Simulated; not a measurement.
# Thermal expansion of BeSe

BeSe, cubic, space group F4̄3m (No. 216); a = 5.224 Å. Computed with RPBE phonons from the program in the quasi-harmonic approximation.

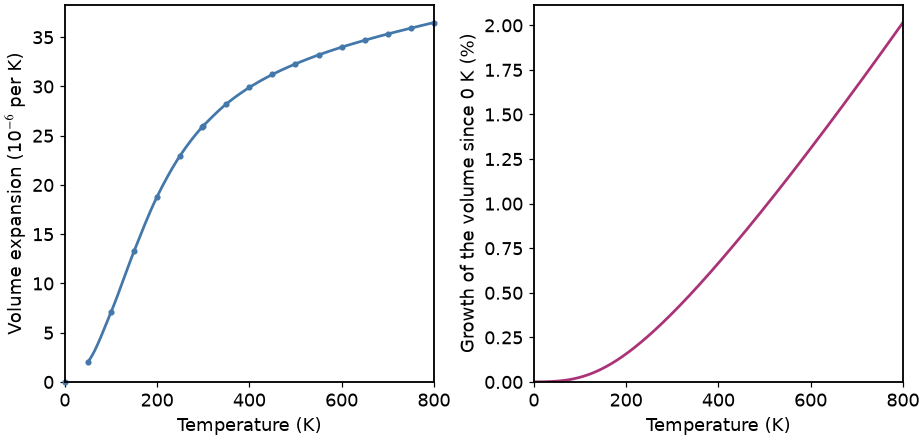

At 300 K the volume grows by 26.0 × 10⁻⁶ per kelvin, which is 8.7 × 10⁻⁶ for a length. From 0 to 800 K the volume grows by 2.01 % in all. The quasi-harmonic approximation behind this lets the phonons depend on the volume and on nothing else, which fails near melting.

Measured cost: 5.7 min on 4 threads of Arm Neoverse V2, shared host (DFPT phonons and thermal expansion, RPBE, BeSe, 2 atoms, k-mesh 8×8×8, cutoff 487.2 eV, q-mesh 4×4×4).
